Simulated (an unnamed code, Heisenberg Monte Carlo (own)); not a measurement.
# Eu2O3: checking a spin model with pencil and paper

Given the computed couplings of Eu2O3, work out by hand what they imply, and check the program's own numbers.

Method: PBEsol; plane-wave spin-polarised DFT, collinear, default PAW files, exchange couplings from one run's states, in the unnamed code.

In doubt: couplings from runs with rigid moments are approximate, which bears on exchange couplings and what follows from them.

### Step 1. Starting point

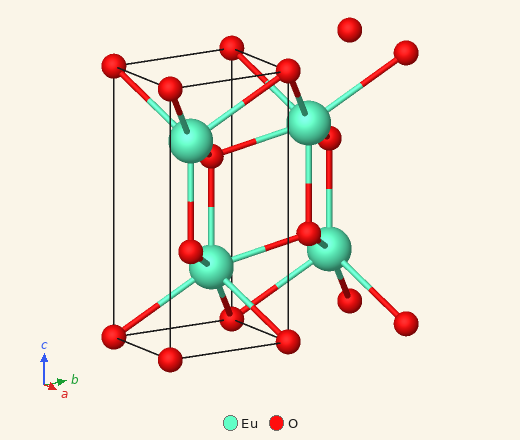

The starting structure, seen slightly off an axis (europium green, oxygen red). 1×2×1 cells are drawn. Bonds to atoms that aren't drawn are left out. Some periodic images of atoms are drawn too.

### Step 2. What the run gave

Input file input.yaml:

```yaml
crystal:
  lattice:
    - [3.7882997899, 0.0, 0.0]
    - [-1.8941498949, 3.2807638552, 0.0]
    - [0.0, 0.0, 5.82083711]
  atoms:
    - { symbol: Eu, position: [0.66666667, 0.33333333, 0.75755591], spin: 6.0 }
    - { symbol: Eu, position: [0.33333333, 0.66666667, 0.24244409], spin: 6.0 }
    - { symbol: O, position: [0.0, 0.0, 0.0] }
    - { symbol: O, position: [0.66666667, 0.33333333, 0.34889643] }
    - { symbol: O, position: [0.33333333, 0.66666667, 0.65110357] }
magnetization:
  spin_polarized: true
kpoints:
  mp_grid: { grid: [8, 8, 6] }
  band_path:
    path:
      - [0.0, 0.0, 0.0]
      - [0.5, 0.0, 0.0]
      - [0.3333333333, 0.3333333333, 0.0]
      - [0.0, 0.0, 0.0]
      - [0.0, 0.0, 0.5]
      - [0.5, 0.0, 0.5]
      - [0.3333333333, 0.3333333333, 0.5]
    npoints: 11
hamiltonian:
  xc: pbesol
scf:
  occupations: { method: fermi_dirac, width: 0.05 }
  lower_state_search: "off"
output:
  write_bands: true
  eigenstates:
    nscf_kmesh: { grid: [10, 10, 6] }
    top_band: c78
    exchange_couplings: { magnetic: [{ species: Eu }] }
checkpoint:
  read: ground.run
```

Command:

```console
dft run input.yaml --threads 4 --pin off --max-ram 8192MiB --backend cpu --events-out ev --progress --plain --runs-dir out
```

Numbers of over 12 decimals in the logs are rounded to 6 here.

Output:

```text
[...]
k-point 0 ↑: bands = [... 22 lower, 11.3487, 11.3575, 11.3779, 11.4673, 11.4673, 11.4928, 11.4928, 11.5973, ... 9 higher]
  k-point 1 ↑: bands = [... 22 lower, 11.3492, 11.3569, 11.3715, 11.4513, 11.4513, 11.5060, 11.5060, 11.5797, ... 9 higher]
  k-point 2 ↑: bands = [... 22 lower, 11.3555, 11.3569, 11.3569, 11.4305, 11.4305, 11.5129, 11.5129, 11.5499, ... 9 higher]
  k-point 49 ↓: bands = [... 22 lower, 15.5893, 15.7964, 15.8065, 15.8288, 15.8514, 15.8732, 15.8844, 15.9153, ... 9 higher]
[key lines of the parts left out:]
SCF converged after 2 iterations
Magnetization: 12.0000 μB (32.0000 up, 20.0000 down)
Free energy (F): -19018.596415 eV
Fermi energy:    11.851562 eV
```

Run time: 5.2 min. Hardware: 4 threads of Arm Neoverse V2, shared host; peak memory 2.5 GiB; 21 min of CPU time.

This run about the ferromagnetic state, at constrained moments, gave the couplings below. The convention is E = −Σ J_ij e_i·e_j over ordered pairs of unit vectors, so every pair counts twice and J > 0 favours parallel moments. The Eu atoms that carry the moments see the same couplings, so one of them stands for all; s is +1 for neighbours whose moment is parallel in this state and −1 for opposed ones.

| distance (Å) | neighbours z | s | J (meV) |
| --- | --- | --- | --- |
| 3.57 | 3 | +1 | 4.53 |
| 3.71 | 3 | +1 | 2.67 |
| 3.79 | 6 | +1 | 4.1 |
| 5.21 | 3 | +1 | 2.4 |
| 5.30 | 3 | +1 | 0.259 |
| 5.82 | 2 | +1 | 0.411 |
| 6.44 | 6 | +1 | 0.32 |
| 6.52 | 6 | +1 | 0.104 |
| 6.56 | 6 | +1 | 0.0604 |
| 6.95 | 12 | +1 | 0.0831 |
| 7.58 | 6 | +1 | 0.0357 |
| 8.38 | 6 | +1 | 0.128 |

Shells beyond 8.38 Å are left out: from this cut on the running sum stays, over the next shells, within 2.5 % of the sum out to 11.8 Å, so closeness to the program's value is partly built in; the exercise shows the formula.

### Step 3. The molecular field

In mean field each spin sees h = 2 J₀ m along its own direction, with J₀ = Σ z s J (the 2 comes from counting each pair twice). For classical unit spins m = coth x − 1/x with x = h/k_BT, which is x/3 for small x, so order sets in at k_BT = 2 J₀/3.

| distance (Å) | z × s × J | term (meV) | running J₀ (meV) | 2 J₀/3k_B (K) |
| --- | --- | --- | --- | --- |
| 3.57 | 3 × (+1) × (4.53) | 13.6 | 13.6 | 105 |
| 3.71 | 3 × (+1) × (2.67) | 8.01 | 21.6 | 167 |
| 3.79 | 6 × (+1) × (4.1) | 24.6 | 46.2 | 357 |
| 5.21 | 3 × (+1) × (2.4) | 7.20 | 53.4 | 413 |
| 5.30 | 3 × (+1) × (0.259) | 0.777 | 54.2 | 419 |
| 5.82 | 2 × (+1) × (0.411) | 0.822 | 55.0 | 426 |
| 6.44 | 6 × (+1) × (0.32) | 1.92 | 56.9 | 440 |
| 6.52 | 6 × (+1) × (0.104) | 0.624 | 57.5 | 445 |
| 6.56 | 6 × (+1) × (0.0604) | 0.362 | 57.9 | 448 |
| 6.95 | 12 × (+1) × (0.0831) | 0.997 | 58.9 | 456 |
| 7.58 | 6 × (+1) × (0.0357) | 0.214 | 59.1 | 457 |
| 8.38 | 6 × (+1) × (0.128) | 0.768 | 59.9 | 463 |

With k_B = 0.08617 meV/K: T = 2 × 59.88 / (3 × 0.08617) = 463 K. The program, summing all shells, gives 470 K.

### Step 4. A check against total energies

The energy of a collinear order is −Σ z s J a spin, with the signs s of that order. Summed by program over every pair out to 11.8 Å, against the free energies of self-consistent runs at a smearing of 0.05 eV (meV a magnetic atom, above «ferro ++»; q in fractions of the reciprocal vectors of the smallest cell):

| typed order | from the couplings | self-consistent | largest moment (μB) |
| --- | --- | --- | --- |
| antiferro q=(0,0,1/2) +−−+ | 23.7 | 26.5 | 5.97 |
| antiferro +− | 66.4 | 84.5 | 5.95 |
| antiferro q=(0,1/2,0) +−+− | 68.0 | 88.5 | 5.95 |
| antiferro q=(0,1/2,0) +−−+ | 68.7 | 88.5 | 5.95 |
| antiferro q=(0,1/2,1/2) +−−+ | 73.2 | 95.7 | 5.95 |

### Step 5. What came out

* J₀ from the table: 59.9 meV
* mean-field temperature by hand: 463 K
* mean-field temperature of the program: 470 K

In words: The table gives J₀ = 59.9 meV and a mean-field temperature of 463 K, 1.3 % from the program's value. Summed by distance, the neighbours at 3.79 Å support the order most, with 24.6 meV. The couplings miss the energies of the other orders by up to 24 %; leaving out the last 1 Å of pairs moves the sums by up to 0.0728 meV. Fluctuations lower the estimate: 381 K by Tyablikov, 363 K by Monte Carlo (own code), smoothed heat-capacity peak and 402 K by its susceptibility peak, against 470 K in mean field.

To bear in mind: Couplings at another state differ pair by pair by 20 % of their summed size (both at constrained moments), so a Heisenberg model is only rough here. In sibling runs with other settings (the kind of rotation and the Hubbard U; 1 of 5 at rigid moments) the mean-field temperature, where this order stays the lowest by its couplings, runs from 25.6 to 369 K; it is not, or not firmly, in 2 (U = 6 eV on Eu f and U = 7.8 eV on Eu f). This exercise is set only for crystals whose listed pairs give the program's mean-field value within 4 %, so that agreement is no test of the method. Temperatures are for classical spins of fixed length. Couplings of f moments are uncertain: rigid ones can be several times the constrained ones, and both can miss. The cell is a computed entry of a database, at its computed volume; whether it is the phase that this substance takes at low temperature was not checked, so the results belong to this structure alone. The program's own search for lower states was off in the run that this rests on. Without a U the 4f levels lie too near the Fermi level, which distorts moments, couplings and any orbital moment. Open f shells have many stationary orbital fillings and no spin–orbit coupling acts here, so the state need not be the lowest and spin-only moments miss the orbital part.

[Logs and program files are shortened in this print: banners, set-up blocks, solver, clock and traceback lines can be left out without a mark of their own.]

[Logs are printed without paths, hosts, clocks, repeated set-up lines and the standing remarks that a program may print on its own settings, such as how far it seeks lower states.]

[Hosts, paths, dates, database ids (printed as entryN), source tags and the programs' standing remarks are cut or masked in the printed files.]

[Where a cell is said to come from a database of computed structures, the database is the Materials Project.]
